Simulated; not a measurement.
**SiH4O (singlet): B2PLYP, RKS PBE0, RPA-PBE over a scan of the distance O1–H3 along a hydrogen transfer, cc-pVTZ**

How well do these functionals follow the top wave-function level for SiH4O (singlet) over a scan of the distance O1–H3 along a hydrogen transfer?

Computed with an electronic-structure code, Gaussian basis. Level: cc-pVTZ, all electrons in the functionals, frozen cores in the correlation of double hybrids and RPA.

The runs, in order: B2PLYP, RKS PBE0, RPA-PBE, at 0.960 Å; 1.054 Å; 1.242 Å; 1.431 Å; 1.619 Å.

### Step 1. What is computed

The geometry derives from fragments relaxed apart (PBE0/def2-TZVP) and kept rigid, so it is no stationary point. A hydrogen atom is moved between rigid fragments.

6 atoms, charge 0, spin multiplicity 1.

Atoms are counted from 1 here; the program's logs count them from 0.

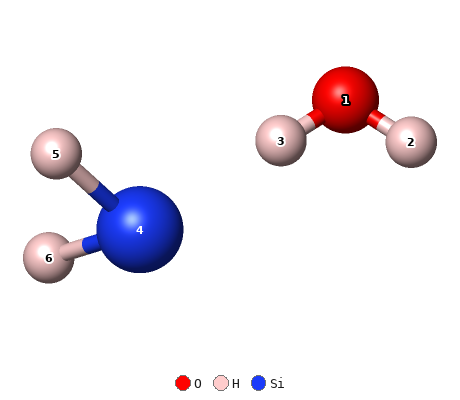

The structure; oxygen red, hydrogen pink, silicon blue; atoms are numbered from 1 in the order of the file.

Geometry (Å):

```xyz
6

O    -1.95421    0.01722    0.00000
H    -2.20352    0.94380    0.00000
H    -0.99468    0.01722    0.00000
Si    1.10479    0.01722    0.00000
H     1.71697   -0.85706    1.09001
H     1.71697   -0.85706   -1.09001
```

No dispersion term is added.

The geometry shown and the zero of energy belong to the point 0.960 Å. The yardstick, UCCSD(T), and other wave-function levels (R restricted, U unrestricted, valence and pair active spaces) come from earlier runs.

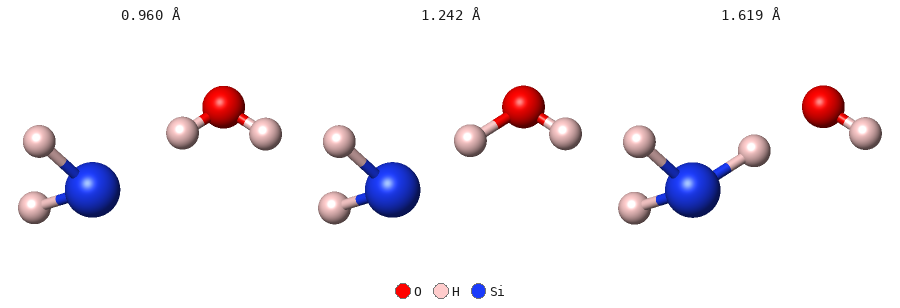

Three points of the scan; sticks are drawn by distance.

### Step 2. B2PLYP, 0.960 Å

in.yaml

```yaml
crystal:
  periodic: [false, false, false]
  atoms:
    - {symbol: O, position_ang: [-1.954210, 0.017219, 0.000000]}
    - {symbol: H, position_ang: [-2.203520, 0.943795, 0.000000]}
    - {symbol: H, position_ang: [-0.994681, 0.017219, 0.000000]}
    - {symbol: Si, position_ang: [1.104790, 0.017219, 0.000000]}
    - {symbol: H, position_ang: [1.716970, -0.857065, 1.090012]}
    - {symbol: H, position_ang: [1.716970, -0.857065, -1.090012]}
basis:
  gaussian: {orbitals: cc-pVTZ}
magnetization: {spin_polarized: true, initial_magnetization: 0}
hamiltonian: {xc: {name: B2PLYP}}
correlation: {electrons: outside_noble_gas}
```

Launch:

```bash
dft run in.yaml --threads 2 --pin off --events-out ev --progress --plain --max-ram 24576MiB --backend cuda --devices 0, --max-vram 18GiB
```

Output:

```text
Functional definition: B2PLYP
  name "B2PLYP"
  cite "Grimme, J. Chem. Phys. 124, 034108 (2006) doi:10.1063/1.2148954"
  cite "Becke, Phys. Rev. A 38, 3098 (1988) doi:10.1103/PhysRevA.38.3098"
  cite "Lee, Yang & Parr, Phys. Rev. B 37, 785 (1988) doi:10.1103/PhysRevB.37.785"
  parameter a = 0.53
  parameter c = 0.27
  exchange = (1 - a)*b88_x + a*exact_x
  correlation = (1 - c)*lyp_c + c*(mp2_os + mp2_ss)
699 factors; integrals over basis functions are off by at most 1.2e-3 eV
mean field evaluation 1: about -9976.7706 eV, gradient 3.2e1 eV
mean field evaluation 2: about -9976.8159 eV, gradient 3.2e1 eV
mean field evaluation 4: about -9980.3872 eV, gradient 1.3e0 eV
mean field evaluation 8: about -9980.4059 eV, gradient 4.4e-2 eV
mean field evaluation 16: about -9980.4060 eV, gradient 2.1e-5 eV
mean field evaluation 32: about -9980.4065 eV, gradient 5.1e-6 eV
mean field -9980.40651287 eV, -366.7731743856 hartree, gradient 5.1e-6 eV, S^2 0.034565; 3 other end points of the search recorded, 0 dependent functions left out
6 core orbitals not correlated: weight in the atoms' cores, before any rotation towards them, 1.000 or more for the frozen orbitals, at most 0.000 for the correlated occupied ones
reference -9980.40664319 eV, -366.7731791746 hartree; 7, 7 occupied and 107, 107 virtual orbitals, 699 factors
second order -12.40628400 eV of doubles, -0.00000000 eV of singles
Total energy: -9983.75633987 eV, -366.8962782571 hartree
```

Wall time 11 s (1 × H100 (card shared with other runs) with 2 threads of AMD EPYC 7R13, shared host); peak host memory 0.78 GiB.

From the report: ⟨S²⟩ of the determinant 0.035 (pure singlet: 0.00).

### Step 3. B2PLYP, 1.054 Å

in.yaml

```yaml
crystal:
  periodic: [false, false, false]
  atoms:
    - {symbol: O, position_ang: [-1.956189, 0.017219, 0.000000]}
    - {symbol: H, position_ang: [-2.205499, 0.943795, 0.000000]}
    - {symbol: H, position_ang: [-0.902189, 0.017219, 0.000000]}
    - {symbol: Si, position_ang: [1.102811, 0.017219, 0.000000]}
    - {symbol: H, position_ang: [1.714991, -0.857065, 1.090012]}
    - {symbol: H, position_ang: [1.714991, -0.857065, -1.090012]}
basis:
  gaussian: {orbitals: cc-pVTZ}
magnetization: {spin_polarized: true, initial_magnetization: 0}
hamiltonian: {xc: {name: B2PLYP}}
correlation: {electrons: outside_noble_gas}
```

Launched as before.

Output, cut to the lines that bear on the results:

```text
Functional definition: B2PLYP
  name "B2PLYP"
  cite "Grimme, J. Chem. Phys. 124, 034108 (2006) doi:10.1063/1.2148954"
  cite "Becke, Phys. Rev. A 38, 3098 (1988) doi:10.1103/PhysRevA.38.3098"
  cite "Lee, Yang & Parr, Phys. Rev. B 37, 785 (1988) doi:10.1103/PhysRevB.37.785"
[...]
699 factors; integrals over basis functions are off by at most 1.3e-3 eV
[...]
mean field -9980.16957167 eV, -366.7644669571 hartree, gradient 3.8e-6 eV, S^2 0.082728; 3 other end points of the search recorded, 0 dependent functions left out
6 core orbitals not correlated: weight in the atoms' cores, before any rotation towards them, 1.000 or more for the frozen orbitals, at most 0.000 for the correlated occupied ones
reference -9980.16970254 eV, -366.7644717663 hartree; 7, 7 occupied and 107, 107 virtual orbitals, 699 factors
second order -12.58733285 eV of doubles, -0.00000000 eV of singles
Total energy: -9983.56828241 eV, -366.8893672728 hartree
```

It took 9 s on 1 × H100 (card shared with other runs) with 2 threads of AMD EPYC 7R13, shared host; peak host memory 0.78 GiB.

From the report: ⟨S²⟩ of the determinant 0.083 (pure singlet: 0.00).

From 0.960 Å: +18.1 kJ/mol.

### Step 4. B2PLYP, 1.242 Å

in.yaml

```yaml
crystal:
  periodic: [false, false, false]
  atoms:
    - {symbol: O, position_ang: [-1.960127, 0.017219, 0.000000]}
    - {symbol: H, position_ang: [-2.209437, 0.943795, 0.000000]}
    - {symbol: H, position_ang: [-0.718127, 0.017219, 0.000000]}
    - {symbol: Si, position_ang: [1.098873, 0.017219, 0.000000]}
    - {symbol: H, position_ang: [1.711053, -0.857065, 1.090012]}
    - {symbol: H, position_ang: [1.711053, -0.857065, -1.090012]}
basis:
  gaussian: {orbitals: cc-pVTZ}
magnetization: {spin_polarized: true, initial_magnetization: 0}
hamiltonian: {xc: {name: B2PLYP}}
correlation: {electrons: outside_noble_gas}
```

The command is unchanged.

Output, cut to the lines that bear on the results:

```text
Functional definition: B2PLYP
  name "B2PLYP"
  cite "Grimme, J. Chem. Phys. 124, 034108 (2006) doi:10.1063/1.2148954"
  cite "Becke, Phys. Rev. A 38, 3098 (1988) doi:10.1103/PhysRevA.38.3098"
  cite "Lee, Yang & Parr, Phys. Rev. B 37, 785 (1988) doi:10.1103/PhysRevB.37.785"
[...]
698 factors; integrals over basis functions are off by at most 1.2e-3 eV
[...]
mean field -9979.27359668 eV, -366.7315404835 hartree, gradient 1.9e-6 eV, S^2 0.387553; 5 other end points of the search recorded, 0 dependent functions left out
6 core orbitals not correlated: weight in the atoms' cores, before any rotation towards them, 1.000 or more for the frozen orbitals, at most 0.000 for the correlated occupied ones
reference -9979.27372934 eV, -366.7315453586 hartree; 7, 7 occupied and 107, 107 virtual orbitals, 698 factors
second order -12.66369592 eV of doubles, -0.00000000 eV of singles
Total energy: -9982.69292724 eV, -366.8571985638 hartree
```

Wall time 13 s (1 × H100 (card shared with other runs) with 2 threads of AMD EPYC 7R13, shared host); peak host memory 0.79 GiB.

From the report: ⟨S²⟩ of the determinant 0.388 (pure singlet: 0.00).

From 0.960 Å: +102.6 kJ/mol.

### Step 5. B2PLYP, 1.431 Å

in.yaml

```yaml
crystal:
  periodic: [false, false, false]
  atoms:
    - {symbol: O, position_ang: [-1.964086, 0.017219, 0.000000]}
    - {symbol: H, position_ang: [-2.213396, 0.943795, 0.000000]}
    - {symbol: H, position_ang: [-0.533086, 0.017219, 0.000000]}
    - {symbol: Si, position_ang: [1.094914, 0.017219, 0.000000]}
    - {symbol: H, position_ang: [1.707094, -0.857065, 1.090012]}
    - {symbol: H, position_ang: [1.707094, -0.857065, -1.090012]}
basis:
  gaussian: {orbitals: cc-pVTZ}
magnetization: {spin_polarized: true, initial_magnetization: 0}
hamiltonian: {xc: {name: B2PLYP}}
correlation: {electrons: outside_noble_gas}
```

The command is unchanged.

Output, cut to the lines that bear on the results:

```text
Functional definition: B2PLYP
  name "B2PLYP"
  cite "Grimme, J. Chem. Phys. 124, 034108 (2006) doi:10.1063/1.2148954"
  cite "Becke, Phys. Rev. A 38, 3098 (1988) doi:10.1103/PhysRevA.38.3098"
  cite "Lee, Yang & Parr, Phys. Rev. B 37, 785 (1988) doi:10.1103/PhysRevB.37.785"
[...]
698 factors; integrals over basis functions are off by at most 1.4e-3 eV
[...]
mean field -9978.77572660 eV, -366.7132440956 hartree, gradient 2.2e-6 eV, S^2 0.792945; 7 other end points of the search recorded, 0 dependent functions left out
6 core orbitals not correlated: weight in the atoms' cores, before any rotation towards them, 1.000 or more for the frozen orbitals, at most 0.000 for the correlated occupied ones
reference -9978.77585995 eV, -366.7132489959 hartree; 7, 7 occupied and 107, 107 virtual orbitals, 698 factors
second order -11.84318564 eV of doubles, -0.00000000 eV of singles
Total energy: -9981.97352007 eV, -366.8307608380 hartree
```

Wall time 9.5 s (1 × H100 (card shared with other runs) with 2 threads of AMD EPYC 7R13, shared host); peak host memory 0.79 GiB.

From the report: ⟨S²⟩ of the determinant 0.793 (pure singlet: 0.00). The determinant is far from a pure spin state, so its energy mixes those of several spin states (harmless only where they are near-degenerate, as at dissociation).

From 0.960 Å: +172.0 kJ/mol.

### Step 6. B2PLYP, 1.619 Å

in.yaml

```yaml
crystal:
  periodic: [false, false, false]
  atoms:
    - {symbol: O, position_ang: [-1.968025, 0.017219, 0.000000]}
    - {symbol: H, position_ang: [-2.217334, 0.943795, 0.000000]}
    - {symbol: H, position_ang: [-0.349025, 0.017219, 0.000000]}
    - {symbol: Si, position_ang: [1.090975, 0.017219, 0.000000]}
    - {symbol: H, position_ang: [1.703156, -0.857065, 1.090012]}
    - {symbol: H, position_ang: [1.703156, -0.857065, -1.090012]}
basis:
  gaussian: {orbitals: cc-pVTZ}
magnetization: {spin_polarized: true, initial_magnetization: 0}
hamiltonian: {xc: {name: B2PLYP}}
correlation: {electrons: outside_noble_gas}
```

Same command.

Output, cut to the lines that bear on the results:

```text
Functional definition: B2PLYP
  name "B2PLYP"
  cite "Grimme, J. Chem. Phys. 124, 034108 (2006) doi:10.1063/1.2148954"
  cite "Becke, Phys. Rev. A 38, 3098 (1988) doi:10.1103/PhysRevA.38.3098"
  cite "Lee, Yang & Parr, Phys. Rev. B 37, 785 (1988) doi:10.1103/PhysRevB.37.785"
[...]
694 factors; integrals over basis functions are off by at most 1.3e-3 eV
[...]
mean field -9978.65760194 eV, -366.7089030943 hartree, gradient 2.0e-6 eV, S^2 0.935257; 7 other end points of the search recorded, 0 dependent functions left out
6 core orbitals not correlated: weight in the atoms' cores, before any rotation towards them, 1.000 or more for the frozen orbitals, at most 0.000 for the correlated occupied ones
reference -9978.65773517 eV, -366.7089079905 hartree; 7, 7 occupied and 107, 107 virtual orbitals, 694 factors
second order -11.09953357 eV of doubles, -0.00000000 eV of singles
Total energy: -9981.65460924 eV, -366.8190410810 hartree
```

Wall time 16 s (1 × H100 (card shared with other runs) with 2 threads of AMD EPYC 7R13, shared host); peak host memory 0.8 GiB.

From the report: ⟨S²⟩ of the determinant 0.935 (pure singlet: 0.00). The determinant is far from a pure spin state, so its energy mixes those of several spin states (harmless only where they are near-degenerate, as at dissociation).

From 0.960 Å: +202.8 kJ/mol.

### Step 7. RKS PBE0, 0.960 Å

in.yaml

```yaml
crystal:
  periodic: [false, false, false]
  atoms:
    - {symbol: O, position_ang: [-1.954210, 0.017219, 0.000000]}
    - {symbol: H, position_ang: [-2.203520, 0.943795, 0.000000]}
    - {symbol: H, position_ang: [-0.994681, 0.017219, 0.000000]}
    - {symbol: Si, position_ang: [1.104790, 0.017219, 0.000000]}
    - {symbol: H, position_ang: [1.716970, -0.857065, 1.090012]}
    - {symbol: H, position_ang: [1.716970, -0.857065, -1.090012]}
basis:
  gaussian: {orbitals: cc-pVTZ}
hamiltonian: {xc: {name: PBE0}}
```

The command is unchanged.

Output:

```text
Functional definition: PBE0
  name "PBE0"
  cite "Adamo & Barone, J. Chem. Phys. 110, 6158 (1999) doi:10.1063/1.478522"
  cite "Perdew, Burke & Ernzerhof, Phys. Rev. Lett. 77, 3865 (1996) doi:10.1103/PhysRevLett.77.3865"
  parent pbe
  parameter a = 0.25
  parameter kappa = 0.804
  parameter beta = 0.06672455060314922
  exchange = (1 - a)*pbe_x(kappa = kappa, mu = beta*pi^2/3) + a*exact_x
  correlation = pbe_c(beta = beta)
691 factors; their error is unknown
mean field evaluation 1: about -9978.1954 eV, gradient 5.2e1 eV
mean field evaluation 2: about -9923.3036 eV, gradient 1.2e2 eV
mean field evaluation 4: about -9982.5569 eV, gradient 9.4e0 eV
mean field evaluation 8: about -9982.7519 eV, gradient 1.2e-1 eV
mean field evaluation 16: about -9982.7832 eV, gradient 2.1e-5 eV
mean field -9982.78315864 eV, -366.8605145065 hartree, gradient 2.1e-5 eV, S^2 0.000000; 0 other end points of the search recorded, 0 dependent functions left out
reference -9982.78318202 eV, -366.8605153657 hartree; 13, 13 occupied and 107, 107 virtual orbitals, 691 factors
Total energy: -9982.78318202 eV, -366.8605153657 hartree
```

Run time: 7.5 s. Hardware: 1 × H100 (card shared with other runs) with 2 threads of AMD EPYC 7R13, shared host; peak host memory 0.76 GiB.

### Step 8. RKS PBE0, 1.054 Å

in.yaml

```yaml
crystal:
  periodic: [false, false, false]
  atoms:
    - {symbol: O, position_ang: [-1.956189, 0.017219, 0.000000]}
    - {symbol: H, position_ang: [-2.205499, 0.943795, 0.000000]}
    - {symbol: H, position_ang: [-0.902189, 0.017219, 0.000000]}
    - {symbol: Si, position_ang: [1.102811, 0.017219, 0.000000]}
    - {symbol: H, position_ang: [1.714991, -0.857065, 1.090012]}
    - {symbol: H, position_ang: [1.714991, -0.857065, -1.090012]}
basis:
  gaussian: {orbitals: cc-pVTZ}
hamiltonian: {xc: {name: PBE0}}
```

Same command.

Output:

```text
Functional definition: PBE0
  name "PBE0"
  cite "Adamo & Barone, J. Chem. Phys. 110, 6158 (1999) doi:10.1063/1.478522"
  cite "Perdew, Burke & Ernzerhof, Phys. Rev. Lett. 77, 3865 (1996) doi:10.1103/PhysRevLett.77.3865"
  parent pbe
  parameter a = 0.25
  parameter kappa = 0.804
  parameter beta = 0.06672455060314922
  exchange = (1 - a)*pbe_x(kappa = kappa, mu = beta*pi^2/3) + a*exact_x
  correlation = pbe_c(beta = beta)
691 factors; their error is unknown
mean field evaluation 1: about -9977.7145 eV, gradient 5.2e1 eV
mean field evaluation 2: about -9920.1902 eV, gradient 1.3e2 eV
mean field evaluation 4: about -9982.4612 eV, gradient 7.3e0 eV
mean field evaluation 8: about -9982.5894 eV, gradient 1.3e-1 eV
mean field evaluation 16: about -9982.6201 eV, gradient 3.5e-5 eV
mean field -9982.62013632 eV, -366.8545235469 hartree, gradient 3.5e-5 eV, S^2 0.000000; 0 other end points of the search recorded, 0 dependent functions left out
reference -9982.62015980 eV, -366.8545244099 hartree; 13, 13 occupied and 107, 107 virtual orbitals, 691 factors
Total energy: -9982.62015980 eV, -366.8545244099 hartree
```

Run time: 9.5 s. Hardware: 1 × H100 (card shared with other runs) with 2 threads of AMD EPYC 7R13, shared host; peak host memory 0.77 GiB.

From 0.960 Å: +15.7 kJ/mol.

### Step 9. RKS PBE0, 1.242 Å

in.yaml

```yaml
crystal:
  periodic: [false, false, false]
  atoms:
    - {symbol: O, position_ang: [-1.960127, 0.017219, 0.000000]}
    - {symbol: H, position_ang: [-2.209437, 0.943795, 0.000000]}
    - {symbol: H, position_ang: [-0.718127, 0.017219, 0.000000]}
    - {symbol: Si, position_ang: [1.098873, 0.017219, 0.000000]}
    - {symbol: H, position_ang: [1.711053, -0.857065, 1.090012]}
    - {symbol: H, position_ang: [1.711053, -0.857065, -1.090012]}
basis:
  gaussian: {orbitals: cc-pVTZ}
hamiltonian: {xc: {name: PBE0}}
```

Same command.

Output:

```text
Functional definition: PBE0
  name "PBE0"
  cite "Adamo & Barone, J. Chem. Phys. 110, 6158 (1999) doi:10.1063/1.478522"
  cite "Perdew, Burke & Ernzerhof, Phys. Rev. Lett. 77, 3865 (1996) doi:10.1103/PhysRevLett.77.3865"
  parent pbe
  parameter a = 0.25
  parameter kappa = 0.804
  parameter beta = 0.06672455060314922
  exchange = (1 - a)*pbe_x(kappa = kappa, mu = beta*pi^2/3) + a*exact_x
  correlation = pbe_c(beta = beta)
691 factors; their error is unknown
mean field evaluation 1: about -9975.3032 eV, gradient 5.7e1 eV
mean field evaluation 2: about -9903.2313 eV, gradient 1.5e2 eV
mean field evaluation 4: about -9981.6943 eV, gradient 5.9e0 eV
mean field evaluation 8: about -9981.7924 eV, gradient 1.3e-1 eV
mean field evaluation 16: about -9981.8224 eV, gradient 6.7e-5 eV
mean field -9981.82243301 eV, -366.8252084909 hartree, gradient 6.7e-5 eV, S^2 0.000000; 0 other end points of the search recorded, 0 dependent functions left out
reference -9981.82245684 eV, -366.8252093667 hartree; 13, 13 occupied and 107, 107 virtual orbitals, 691 factors
Total energy: -9981.82245684 eV, -366.8252093667 hartree
```

It took 13 s on 1 × H100 (card shared with other runs) with 2 threads of AMD EPYC 7R13, shared host; peak host memory 0.77 GiB.

From 0.960 Å: +92.7 kJ/mol.

### Step 10. RKS PBE0, 1.431 Å

in.yaml

```yaml
crystal:
  periodic: [false, false, false]
  atoms:
    - {symbol: O, position_ang: [-1.964086, 0.017219, 0.000000]}
    - {symbol: H, position_ang: [-2.213396, 0.943795, 0.000000]}
    - {symbol: H, position_ang: [-0.533086, 0.017219, 0.000000]}
    - {symbol: Si, position_ang: [1.094914, 0.017219, 0.000000]}
    - {symbol: H, position_ang: [1.707094, -0.857065, 1.090012]}
    - {symbol: H, position_ang: [1.707094, -0.857065, -1.090012]}
basis:
  gaussian: {orbitals: cc-pVTZ}
hamiltonian: {xc: {name: PBE0}}
```

Launched as before.

Output:

```text
Functional definition: PBE0
  name "PBE0"
  cite "Adamo & Barone, J. Chem. Phys. 110, 6158 (1999) doi:10.1063/1.478522"
  cite "Perdew, Burke & Ernzerhof, Phys. Rev. Lett. 77, 3865 (1996) doi:10.1103/PhysRevLett.77.3865"
  parent pbe
  parameter a = 0.25
  parameter kappa = 0.804
  parameter beta = 0.06672455060314922
  exchange = (1 - a)*pbe_x(kappa = kappa, mu = beta*pi^2/3) + a*exact_x
  correlation = pbe_c(beta = beta)
691 factors; their error is unknown
mean field evaluation 1: about -9972.3607 eV, gradient 6.3e1 eV
mean field evaluation 2: about -9801.5316 eV, gradient 1.9e2 eV
mean field evaluation 4: about -9976.6320 eV, gradient 3.8e1 eV
mean field evaluation 8: about -9980.9706 eV, gradient 1.4e-1 eV
mean field evaluation 16: about -9981.0013 eV, gradient 5.7e-5 eV
mean field -9981.00134800 eV, -366.7950341735 hartree, gradient 8.0e-5 eV, S^2 0.000000; 0 other end points of the search recorded, 0 dependent functions left out
reference -9981.00137224 eV, -366.7950350642 hartree; 13, 13 occupied and 107, 107 virtual orbitals, 691 factors
Total energy: -9981.00137224 eV, -366.7950350642 hartree
```

Wall time 13 s (1 × H100 (card shared with other runs) with 2 threads of AMD EPYC 7R13, shared host); peak host memory 0.77 GiB.

From 0.960 Å: +171.9 kJ/mol.

### Step 11. RKS PBE0, 1.619 Å

in.yaml

```yaml
crystal:
  periodic: [false, false, false]
  atoms:
    - {symbol: O, position_ang: [-1.968025, 0.017219, 0.000000]}
    - {symbol: H, position_ang: [-2.217334, 0.943795, 0.000000]}
    - {symbol: H, position_ang: [-0.349025, 0.017219, 0.000000]}
    - {symbol: Si, position_ang: [1.090975, 0.017219, 0.000000]}
    - {symbol: H, position_ang: [1.703156, -0.857065, 1.090012]}
    - {symbol: H, position_ang: [1.703156, -0.857065, -1.090012]}
basis:
  gaussian: {orbitals: cc-pVTZ}
hamiltonian: {xc: {name: PBE0}}
```

Launched as before.

Output:

```text
Functional definition: PBE0
  name "PBE0"
  cite "Adamo & Barone, J. Chem. Phys. 110, 6158 (1999) doi:10.1063/1.478522"
  cite "Perdew, Burke & Ernzerhof, Phys. Rev. Lett. 77, 3865 (1996) doi:10.1103/PhysRevLett.77.3865"
  parent pbe
  parameter a = 0.25
  parameter kappa = 0.804
  parameter beta = 0.06672455060314922
  exchange = (1 - a)*pbe_x(kappa = kappa, mu = beta*pi^2/3) + a*exact_x
  correlation = pbe_c(beta = beta)
691 factors; their error is unknown
mean field evaluation 1: about -9970.2075 eV, gradient 6.6e1 eV
mean field evaluation 2: about -9755.6252 eV, gradient 2.1e2 eV
mean field evaluation 4: about -9967.4014 eV, gradient 6.1e1 eV
mean field evaluation 8: about -9979.0186 eV, gradient 1.4e1 eV
mean field evaluation 16: about -9980.2238 eV, gradient 6.0e-5 eV
mean field -9980.22383352 eV, -366.7664610433 hartree, gradient 6.0e-5 eV, S^2 0.000000; 0 other end points of the search recorded, 0 dependent functions left out
reference -9980.22385817 eV, -366.7664619490 hartree; 13, 13 occupied and 107, 107 virtual orbitals, 691 factors
Total energy: -9980.22385817 eV, -366.7664619490 hartree
```

Run time: 12 s. Hardware: 1 × H100 (card shared with other runs) with 2 threads of AMD EPYC 7R13, shared host; peak host memory 0.77 GiB.

From 0.960 Å: +246.9 kJ/mol.

### Step 12. RPA-PBE, 0.960 Å

in.yaml

```yaml
crystal:
  periodic: [false, false, false]
  atoms:
    - {symbol: O, position_ang: [-1.954210, 0.017219, 0.000000]}
    - {symbol: H, position_ang: [-2.203520, 0.943795, 0.000000]}
    - {symbol: H, position_ang: [-0.994681, 0.017219, 0.000000]}
    - {symbol: Si, position_ang: [1.104790, 0.017219, 0.000000]}
    - {symbol: H, position_ang: [1.716970, -0.857065, 1.090012]}
    - {symbol: H, position_ang: [1.716970, -0.857065, -1.090012]}
basis:
  gaussian: {orbitals: cc-pVTZ}
magnetization: {spin_polarized: true, initial_magnetization: 0}
hamiltonian: {xc: {name: PBE}}
correlation: {method: rpa, electrons: outside_noble_gas}
```

Launched as before.

Output, cut to the lines that bear on the results:

```text
Functional definition: PBE
  name "PBE"
  cite "Perdew, Burke & Ernzerhof, Phys. Rev. Lett. 77, 3865 (1996) doi:10.1103/PhysRevLett.77.3865"
  parent pbe
[...]
699 factors; integrals over basis functions are off by at most 1.2e-3 eV
[...]
mean field -9982.02601621 eV, -366.8326900354 hartree, gradient 2.8e-6 eV, S^2 0.000000; 2 other end points of the search recorded, 0 dependent functions left out
6 core orbitals not correlated: weight in the atoms' cores, before any rotation towards them, 1.000 or more for the frozen orbitals, at most 0.000 for the correlated occupied ones
reference -9960.68927277 eV, -366.0485791765 hartree; 7, 7 occupied and 107, 107 virtual orbitals, 699 factors
Total energy: -9978.52428166 eV, -366.7040036645 hartree
```

It took 7.5 s on 1 × H100 (card shared with other runs) with 2 threads of AMD EPYC 7R13, shared host; peak host memory 0.85 GiB.

From the report: ⟨S²⟩ of the determinant 0.000 (pure singlet: 0.00).

[end of part 1 of 2]
